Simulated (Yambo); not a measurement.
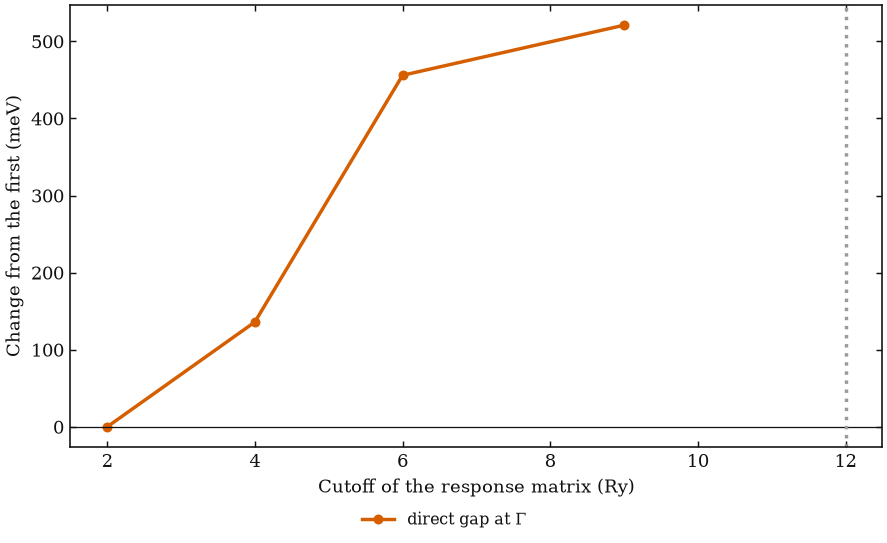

G0W0 gaps of zincblende GaN, space group F-43m (No. 216), 2 atoms in the primitive cell (cubic a = 4.507 Å) as the cutoff of the response matrix is raised, all else fixed. Method: LDA, PseudoDojo 0.4.1 SR LDA standard, no spin polarisation, no spin-orbit coupling, 4×4×4 k mesh, 1143 eV cutoff, fixed occupations (Yambo).

| cutoff of the response matrix | direct gap at Γ (eV) |
| --- | --- |
| 2 Ry | 1.893 |
| 4 Ry | 2.029 |
| 6 Ry | 2.349 |
| 9 Ry | 2.414 |

Estimate the values at 12 Ry (dotted line), and the limit.

Lines in 1/N^1.5 (N being the cutoff of the response matrix) through the last three points give 2.502 eV for the direct gap at Γ. The run gives 2.475 eV. The same form through the last three runs, this one included, points to 2.53 eV in the limit of this setting, but the form missed the last run by 0.03 eV, so that limit is no better.

The k mesh is coarse (spacing up to 0.60 Å⁻¹), so the values aren't converged. The potentials hold a filled d shell without the s and p states of that shell, which can shift GW and Hartree-Fock gaps by tenths of an eV. The usual form of GaN is wurtzite. The settings that aren't varied aren't converged either.

Timing: 5 timed runs behind this (inputs of 2 atoms) took 75 s to 2.2 min of wall time each (median 85 s), on one thread of Arm Neoverse V1. The hosts were shared, so the times are rough. The ground-state runs before Yambo's aren't counted.
